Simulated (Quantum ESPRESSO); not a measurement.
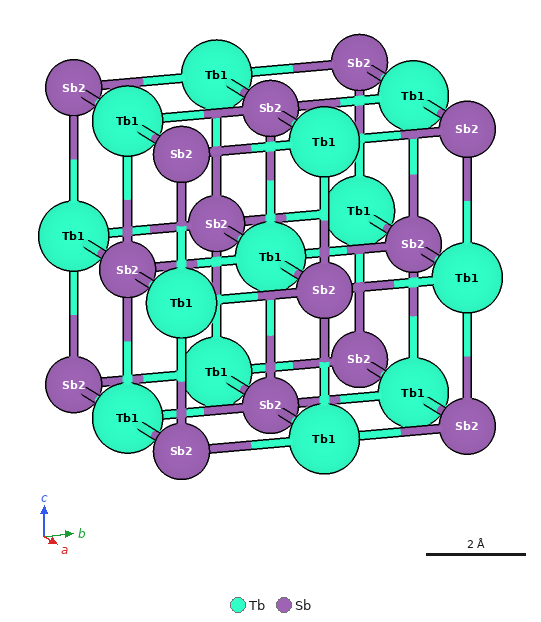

*The structure (ball-and-stick view of the cell 4 times as large as that of the calculation, set on its symmetry axes, seen slightly off an axis; atoms are numbered from 1 in the order of the input). An atom can appear more than once, as a periodic image.*

Near neighbours in the periodic cell (some may lie outside the picture): Tb has 6 Sb at 3.08 Å; Sb has 6 Tb at 3.08 Å.

**Run report: TbSb, band-structure run (part 1 of 3)**

- system: TbSb (Fm-3m, 2 atoms in the cell)
- method: Kohn-Sham DFT of a periodic cell, PBEsol, SSSP 1.3 efficiency PBE, spin-polarised (Quantum ESPRESSO 7.5)

The structure derives from an entry of the Crystallography Open Database.

### Output
```
This program is part of the open-source Quantum ESPRESSO suite
     for quantum simulation of materials; please cite
         "P. Giannozzi et al., J. Phys.:Condens. Matter 21 395502 (2009);
         "P. Giannozzi et al., J. Phys.:Condens. Matter 29 465901 (2017);
         "P. Giannozzi et al., J. Chem. Phys. 152 154105 (2020);
          URL
     in publications or presentations arising from this work. More details at

     file Tb.paw.z_19.atompaw.wentzcovitch.v1.2.upf: wavefunction(s)  6S 0P 5D 0D 4F 0F renormalized

     IMPORTANT: XC functional enforced from input :
     Exchange-correlation= PBESOL
                           (   1   4  10   8   0   0   0)
     Any further DFT definition will be discarded
     Please, verify this is what you really want

     Message from routine setup:
     using ibrav=0 with symmetry is DISCOURAGED, use correct ibrav instead

     K-points division:     npool     =       2
     Subspace diagonalization in iterative solution of the eigenvalue problem:
     a serial algorithm will be used

     G-vector sticks info
     --------------------
     sticks:   dense  smooth     PW     G-vecs:    dense   smooth      PW
     Sum        2065    1039    313                62007    22075    3527

     Using Slab Decomposition

     bravais-lattice index     =            0
     lattice parameter (alat)  =       8.2446  a.u.
     unit-cell volume          =     396.2708 (a.u.)^3
     number of atoms/cell      =            2
     number of atomic types    =            2
     number of electrons       =        34.00
     number of Kohn-Sham states=           28
     kinetic-energy cutoff     =      55.0000  Ry
     charge density cutoff     =     440.0000  Ry
     scf convergence threshold =      4.0E-10
     mixing beta               =       0.3000
     number of iterations used =            8  plain     mixing
     Exchange-correlation= PBESOL
                           (   1   4  10   8   0   0   0)

     celldm(1)=   8.244589  celldm(2)=   0.000000  celldm(3)=   0.000000
     celldm(4)=   0.000000  celldm(5)=   0.000000  celldm(6)=   0.000000

     crystal axes: (cart. coord. in units of alat)
               a(1) = (   0.000000   0.707107   0.707107 )
               a(2) = (   0.707107   0.000000   0.707107 )
               a(3) = (   0.707107   0.707107   0.000000 )

     reciprocal axes: (cart. coord. in units 2 pi/alat)
               b(1) = ( -0.707107  0.707107  0.707107 )
               b(2) = (  0.707107 -0.707107  0.707107 )
               b(3) = (  0.707107  0.707107 -0.707107 )

     PseudoPot. # 1 for Tb read from file:
     Tb.paw.z_19.atompaw.wentzcovitch.v1.2.upf
     Pseudo is Projector augmented-wave + core cor, Zval = 19.0
     Generated using ATOMPAW code
     Shape of augmentation charge: BESSEL
     Using radial grid of 1111 points,  8 beta functions with:
                l(1) =   0
                l(2) =   0
                l(3) =   1
                l(4) =   1
                l(5) =   2
                l(6) =   2
                l(7) =   3
                l(8) =   3
     Q(r) pseudized with 0 coefficients

     PseudoPot. # 2 for Sb read from file:
     sb_pbe_v1.4.uspp.F.UPF
     Pseudo is Ultrasoft + core correction, Zval = 15.0
     Generated by new atomic code, or converted to UPF format
     Using radial grid of  891 points,  6 beta functions with:
                l(1) =   0
                l(2) =   0
                l(3) =   1
                l(4) =   1
                l(5) =   2
                l(6) =   2
     Q(r) pseudized with  8 coefficients,  rinner =    1.350   1.350   1.350
                                                       1.350   1.350

     atomic species   valence    mass     pseudopotential
     Tb               19.00   158.92540     Tb( 1.00)
     Sb               15.00   121.76000     Sb( 1.00)

     Starting magnetic structure
     atomic species   magnetization
     Tb              0.316
     Sb              0.000

     48 Sym. Ops., with inversion, found

   Cartesian axes

     site n.     atom                  positions (alat units)
         1        Tb     tau(   1) = (   0.7071068   0.7071068   0.7071068  )
         2        Sb     tau(   2) = (   0.0000000   0.0000000   0.0000000  )

     number of k points=    29  Fermi-Dirac smearing, width (Ry)=  0.0037
                       cart. coord. in units 2pi/alat
        k(    1) = (   0.0000000   0.0000000   0.0000000), wk =   0.0019531
        k(    2) = (   0.0883883   0.0883883  -0.0883883), wk =   0.0156250
        k(    3) = (   0.1767767   0.1767767  -0.1767767), wk =   0.0156250
        k(    4) = (   0.2651650   0.2651650  -0.2651650), wk =   0.0156250
        k(    5) = (  -0.3535534  -0.3535534   0.3535534), wk =   0.0078125
        k(    6) = (   0.1767767   0.0000000   0.0000000), wk =   0.0117188
        k(    7) = (   0.2651650   0.0883883  -0.0883883), wk =   0.0468750
        k(    8) = (   0.3535534   0.1767767  -0.1767767), wk =   0.0468750
        k(    9) = (  -0.2651650  -0.4419417   0.4419417), wk =   0.0468750
        k(   10) = (  -0.1767767  -0.3535534   0.3535534), wk =   0.0468750
        k(   11) = (  -0.0883883  -0.2651650   0.2651650), wk =   0.0468750
        k(   12) = (   0.0000000  -0.1767767   0.1767767), wk =   0.0234375
        k(   13) = (   0.3535534   0.0000000   0.0000000), wk =   0.0117188
        k(   14) = (   0.4419417   0.0883883  -0.0883883), wk =   0.0468750
        k(   15) = (  -0.1767767  -0.5303301   0.5303301), wk =   0.0468750
        k(   16) = (  -0.0883883  -0.4419417   0.4419417), wk =   0.0468750
        k(   17) = (   0.0000000  -0.3535534   0.3535534), wk =   0.0234375
        k(   18) = (   0.5303301  -0.0000000   0.0000000), wk =   0.0117188
        k(   19) = (  -0.0883883  -0.6187184   0.6187184), wk =   0.0468750
        k(   20) = (   0.0000000  -0.5303301   0.5303301), wk =   0.0234375
        k(   21) = (  -0.7071068   0.0000000   0.0000000), wk =   0.0058594
        k(   22) = (   0.3535534   0.1767767   0.0000000), wk =   0.0468750
        k(   23) = (  -0.2651650  -0.4419417   0.6187184), wk =   0.0937500
        k(   24) = (  -0.1767767  -0.3535534   0.5303301), wk =   0.0468750
        k(   25) = (  -0.1767767  -0.5303301   0.7071068), wk =   0.0468750
        k(   26) = (  -0.0883883  -0.4419417   0.6187184), wk =   0.0937500
        k(   27) = (   0.0000000  -0.3535534   0.5303301), wk =   0.0468750
        k(   28) = (  -0.7071068   0.1767767  -0.0000000), wk =   0.0234375
        k(   29) = (  -0.7071068   0.3535534   0.0000000), wk =   0.0117188

     Dense  grid:    62007 G-vectors     FFT dimensions: (  60,  60,  60)

     Smooth grid:    22075 G-vectors     FFT dimensions: (  40,  40,  40)

     Generating pointlists ...
     new r_m :   0.2917 (alat units)  2.4048 (a.u.) for type    1
     new r_m :   0.2917 (alat units)  2.4048 (a.u.) for type    2

     Initial potential from superposition of free atoms

     starting charge      32.9956, renormalised to      34.0000
     Starting wfcs are   41 randomized atomic wfcs
     Checking if some PAW data can be deallocated...

     Self-consistent Calculation

     iteration #  1     ecut=    55.00 Ry     beta= 0.30
     Davidson diagonalization with overlap
     ethr =  1.00E-02,  avg # of iterations =  6.0

     total energy              =    -904.79230012 Ry
     estimated scf accuracy    <       2.62688856 Ry

     total magnetization       =     7.29 Bohr mag/cell
     absolute magnetization    =     7.40 Bohr mag/cell

     iteration #  2     ecut=    55.00 Ry     beta= 0.30
     Davidson diagonalization with overlap
     ethr =  7.73E-03,  avg # of iterations =  2.1

     total energy              =    -903.36842156 Ry
     estimated scf accuracy    <      23.55483524 Ry

     total magnetization       =     0.00 Bohr mag/cell
     absolute magnetization    =     0.22 Bohr mag/cell

     iteration #  3     ecut=    55.00 Ry     beta= 0.30
     Davidson diagonalization with overlap
     ethr =  7.73E-03,  avg # of iterations =  2.0

     total energy              =    -905.72414299 Ry
     estimated scf accuracy    <       1.60820652 Ry

     total magnetization       =     7.23 Bohr mag/cell
     absolute magnetization    =     7.34 Bohr mag/cell

     iteration #  4     ecut=    55.00 Ry     beta= 0.30
     Davidson diagonalization with overlap
     ethr =  4.73E-03,  avg # of iterations =  1.0

     total energy              =    -905.67614367 Ry
     estimated scf accuracy    <       0.53187922 Ry

     total magnetization       =     6.61 Bohr mag/cell
     absolute magnetization    =     6.73 Bohr mag/cell

     iteration #  5     ecut=    55.00 Ry     beta= 0.30
     Davidson diagonalization with overlap
     ethr =  1.56E-03,  avg # of iterations =  1.3

     total energy              =    -905.73016303 Ry
     estimated scf accuracy    <       0.00311798 Ry

     total magnetization       =     5.94 Bohr mag/cell
     absolute magnetization    =     6.00 Bohr mag/cell

     iteration #  6     ecut=    55.00 Ry     beta= 0.30
     Davidson diagonalization with overlap
     ethr =  9.17E-06,  avg # of iterations =  6.6

     total energy              =    -905.72657903 Ry
     estimated scf accuracy    <       0.04720210 Ry

     total magnetization       =     5.81 Bohr mag/cell
     absolute magnetization    =     5.82 Bohr mag/cell

     iteration #  7     ecut=    55.00 Ry     beta= 0.30
     Davidson diagonalization with overlap
     ethr =  9.17E-06,  avg # of iterations =  2.0

     total energy              =    -905.73128730 Ry
     estimated scf accuracy    <       0.00101354 Ry

     total magnetization       =     5.93 Bohr mag/cell
     absolute magnetization    =     5.97 Bohr mag/cell

     iteration #  8     ecut=    55.00 Ry     beta= 0.30
     Davidson diagonalization with overlap
     ethr =  2.98E-06,  avg # of iterations =  2.2

     total energy              =    -905.72941290 Ry
     estimated scf accuracy    <       0.00164425 Ry

     total magnetization       =     5.93 Bohr mag/cell
     absolute magnetization    =     5.96 Bohr mag/cell

     iteration #  9     ecut=    55.00 Ry     beta= 0.30
     Davidson diagonalization with overlap
     ethr =  2.98E-06,  avg # of iterations =  1.5

     total energy              =    -905.72710107 Ry
     estimated scf accuracy    <       0.00055015 Ry

     total magnetization       =     5.94 Bohr mag/cell
     absolute magnetization    =     5.97 Bohr mag/cell

     iteration # 10     ecut=    55.00 Ry     beta= 0.30
     Davidson diagonalization with overlap
     ethr =  1.62E-06,  avg # of iterations =  2.0

     total energy              =    -905.73012429 Ry
     estimated scf accuracy    <       0.00158421 Ry

     total magnetization       =     5.93 Bohr mag/cell
     absolute magnetization    =     5.96 Bohr mag/cell

     iteration # 11     ecut=    55.00 Ry     beta= 0.30
     Davidson diagonalization with overlap
     ethr =  1.62E-06,  avg # of iterations =  1.1

     total energy              =    -905.72194607 Ry
     estimated scf accuracy    <       0.00215138 Ry

     total magnetization       =     5.92 Bohr mag/cell
     absolute magnetization    =     5.95 Bohr mag/cell

     iteration # 12     ecut=    55.00 Ry     beta= 0.30
     Davidson diagonalization with overlap
     ethr =  1.62E-06,  avg # of iterations =  2.6

     total energy              =    -905.72726666 Ry
     estimated scf accuracy    <       0.01171402 Ry

     total magnetization       =     5.91 Bohr mag/cell
     absolute magnetization    =     5.91 Bohr mag/cell

     iteration # 13     ecut=    55.00 Ry     beta= 0.30
     Davidson diagonalization with overlap
     ethr =  1.62E-06,  avg # of iterations =  3.6

     total energy              =    -905.72995693 Ry
     estimated scf accuracy    <       0.00100676 Ry

     total magnetization       =     5.97 Bohr mag/cell
     absolute magnetization    =     6.01 Bohr mag/cell

     iteration # 14     ecut=    55.00 Ry     beta= 0.30
     Davidson diagonalization with overlap
     ethr =  1.62E-06,  avg # of iterations =  1.6

     total energy              =    -905.72914535 Ry
     estimated scf accuracy    <       0.00059818 Ry

     total magnetization       =     5.96 Bohr mag/cell
     absolute magnetization    =     6.00 Bohr mag/cell

     iteration # 15     ecut=    55.00 Ry     beta= 0.30
     Davidson diagonalization with overlap
     ethr =  1.62E-06,  avg # of iterations =  2.4

     total energy              =    -905.72989357 Ry
     estimated scf accuracy    <       0.00000733 Ry

     total magnetization       =     5.95 Bohr mag/cell
     absolute magnetization    =     5.97 Bohr mag/cell

     iteration # 16     ecut=    55.00 Ry     beta= 0.30
     Davidson diagonalization with overlap
     ethr =  2.16E-08,  avg # of iterations =  3.4

     total energy              =    -905.72988094 Ry
     estimated scf accuracy    <       0.00002988 Ry

     total magnetization       =     5.95 Bohr mag/cell
     absolute magnetization    =     5.98 Bohr mag/cell

     iteration # 17     ecut=    55.00 Ry     beta= 0.30
     Davidson diagonalization with overlap
     ethr =  2.16E-08,  avg # of iterations =  2.6

     total energy              =    -905.72988386 Ry
     estimated scf accuracy    <       0.00000407 Ry

     total magnetization       =     5.95 Bohr mag/cell
     absolute magnetization    =     5.97 Bohr mag/cell

     iteration # 18     ecut=    55.00 Ry     beta= 0.30
     Davidson diagonalization with overlap
     ethr =  1.20E-08,  avg # of iterations =  2.0

     total energy              =    -905.72989432 Ry
     estimated scf accuracy    <       0.00000081 Ry

     total magnetization       =     5.95 Bohr mag/cell
     absolute magnetization    =     5.97 Bohr mag/cell

     iteration # 19     ecut=    55.00 Ry     beta= 0.30
     Davidson diagonalization with overlap
     ethr =  2.39E-09,  avg # of iterations =  2.0

     total energy              =    -905.72990124 Ry
     estimated scf accuracy    <       0.00000003 Ry

     total magnetization       =     5.95 Bohr mag/cell
     absolute magnetization    =     5.97 Bohr mag/cell

     iteration # 20     ecut=    55.00 Ry     beta= 0.30
     Davidson diagonalization with overlap
     ethr =  9.53E-11,  avg # of iterations =  3.2

     total energy              =    -905.72990153 Ry
     estimated scf accuracy    <       0.00000005 Ry

     total magnetization       =     5.95 Bohr mag/cell
     absolute magnetization    =     5.97 Bohr mag/cell

     iteration # 21     ecut=    55.00 Ry     beta= 0.30
     Davidson diagonalization with overlap
     ethr =  9.53E-11,  avg # of iterations =  2.4

     total energy              =    -905.72990179 Ry
     estimated scf accuracy    <          2.3E-09 Ry

     total magnetization       =     5.95 Bohr mag/cell
     absolute magnetization    =     5.97 Bohr mag/cell

     iteration # 22     ecut=    55.00 Ry     beta= 0.30
     Davidson diagonalization with overlap
     ethr =  6.89E-12,  avg # of iterations =  2.2

     total energy              =    -905.72990181 Ry
     estimated scf accuracy    <          1.4E-09 Ry

     total magnetization       =     5.95 Bohr mag/cell
     absolute magnetization    =     5.97 Bohr mag/cell

     iteration # 23     ecut=    55.00 Ry     beta= 0.30
     Davidson diagonalization with overlap
     ethr =  3.97E-12,  avg # of iterations =  1.3

     Magnetic moment per site  (integrated on atomic sphere of radius R)
     atom   1 (R=0.292)  charge= 16.7484  magn=  5.8939
     atom   2 (R=0.292)  charge= 13.3501  magn= -0.0100

     End of self-consistent calculation

 ------ SPIN UP ------------

          k = 0.0000 0.0000 0.0000 (  2733 PWs)   bands (ev):

   -34.8075 -16.2911 -16.2911 -16.2566 -16.2566 -16.2566 -11.3087 -11.3087
   -11.3087   1.6751   7.1813   7.1813   7.1813   7.2352   7.2802   7.2802
     7.2802  12.6009  12.6009  12.6009  12.7039  12.7039  12.7039  13.4072
    13.4072  15.4895  18.3734  23.8236

          k = 0.0884 0.0884-0.0884 (  2725 PWs)   bands (ev):

   -34.8069 -16.2925 -16.2925 -16.2565 -16.2561 -16.2561 -11.3268 -11.3070
   -11.3070   1.8493   7.1777   7.1890   7.1890   7.2382   7.2756   7.2756
     7.2804  11.0779  11.5654  11.5654  12.9921  12.9921  13.2600  14.6139
    14.6139  16.5551  18.8792  21.8979

          k = 0.1768 0.1768-0.1768 (  2731 PWs)   bands (ev):

   -34.8055 -16.2958 -16.2958 -16.2563 -16.2550 -16.2550 -11.3699 -11.3029
   -11.3029   2.3241   7.1708   7.2101   7.2101   7.2457   7.2651   7.2651
     7.2810   9.3585  10.5926  10.5926  13.5238  13.5370  13.5370  16.3305
    16.3305  17.7479  19.5912  20.9278

          k = 0.2652 0.2652-0.2652 (  2740 PWs)   bands (ev):

   -34.8042 -16.2992 -16.2992 -16.2562 -16.2538 -16.2538 -11.4122 -11.2988
   -11.2988   2.9247   7.1758   7.2346   7.2346   7.2536   7.2565   7.2565
     7.2816   7.9860   9.9742   9.9742  14.0665  14.2771  14.2771  16.5024
    17.8647  17.8647  19.4877  19.4877

          k =-0.3536-0.3536 0.3536 (  2764 PWs)   bands (ev):

   -34.8036 -16.3006 -16.3006 -16.2562 -16.2533 -16.2533 -11.4295 -11.2971
   -11.2971   3.2429   7.2430   7.2430   7.2486   7.2567   7.2567   7.2818
     7.2820   7.3166   9.7613   9.7613  14.7140  14.7140  14.9251  15.2130
    18.1322  18.1322  19.3342  19.3342

          k = 0.1768 0.0000 0.0000 (  2722 PWs)   bands (ev):

   -34.8067 -16.2945 -16.2907 -16.2568 -16.2558 -16.2558 -11.3182 -11.3143
   -11.3143   1.8982   7.1851   7.1873   7.1873   7.2393   7.2755   7.2763
     7.2763  10.6060  11.7184  11.7184  12.3726  13.5240  13.9342  13.9342
    14.5085  17.2744  19.0566  21.7152

          k = 0.2652 0.0884-0.0884 (  2729 PWs)   bands (ev):

   -34.8056 -16.2971 -16.2919 -16.2568 -16.2549 -16.2547 -11.3528 -11.3166
   -11.3080   2.2454   7.1812   7.1997   7.2073   7.2454   7.2651   7.2691
     7.2763   9.5083  10.7765  11.0604  12.6126  13.7679  14.1390  15.1490
    15.8079  18.6171  19.7524  20.2090

          k = 0.3536 0.1768-0.1768 (  2742 PWs)   bands (ev):

   -34.8043 -16.2989 -16.2953 -16.2564 -16.2541 -16.2535 -11.3956 -11.3127
   -11.3060   2.7671   7.1843   7.2225   7.2330   7.2530   7.2546   7.2605
     7.2764   8.4018   9.9702  10.3436  13.1590  14.4292  14.5641  16.3928
    16.7852  18.0993  19.4628  20.1595

          k =-0.2652-0.4419 0.4419 (  2729 PWs)   bands (ev):

   -34.8035 -16.2989 -16.2988 -16.2559 -16.2536 -16.2529 -11.4208 -11.3104
   -11.3047   3.1743   7.2181   7.2426   7.2476   7.2518   7.2540   7.2694
     7.2755   7.6356   9.6634   9.9110  13.9447  14.7931  14.9021  15.9525
    17.2861  17.9691  19.5794  20.0027

          k =-0.1768-0.3536 0.3536 (  2731 PWs)   bands (ev):

   -34.8036 -16.3005 -16.2970 -16.2557 -16.2536 -16.2534 -11.4147 -11.3181
   -11.2975   3.0926   7.2054   7.2395   7.2431   7.2492   7.2577   7.2609
     7.2757   7.7930   9.7946   9.8510  14.2512  14.2883  14.7834  16.2595
    16.7936  18.5655  19.6126  19.7152

          k =-0.0884-0.2652 0.2652 (  2735 PWs)   bands (ev):

   -34.8047 -16.2993 -16.2942 -16.2561 -16.2545 -16.2543 -11.3816 -11.3237
   -11.2951   2.6079   7.1800   7.2127   7.2271   7.2506   7.2562   7.2643
     7.2771   8.7531  10.1735  10.2839  13.5489  13.8861  14.4684  15.5773
    17.3517  18.0204  19.8413  20.3220

          k = 0.0000-0.1768 0.1768 (  2745 PWs)   bands (ev):

   -34.8061 -16.2960 -16.2924 -16.2564 -16.2556 -16.2552 -11.3440 -11.3202
   -11.2991   2.1148   7.1781   7.1935   7.2042   7.2428   7.2670   7.2732
     7.2781  10.0229  10.8192  11.0113  13.0361  13.6491  14.0358  14.2086
    16.2045  17.7396  19.4972  20.4869

          k = 0.3536 0.0000 0.0000 (  2706 PWs)   bands (ev):
```

Timing: the PBEsol band structure behind this (2 atoms in its input) took 3.6 min of wall time on 2 MPI ranks of Arm Neoverse V2. The host was shared with other jobs, which can slow a run.
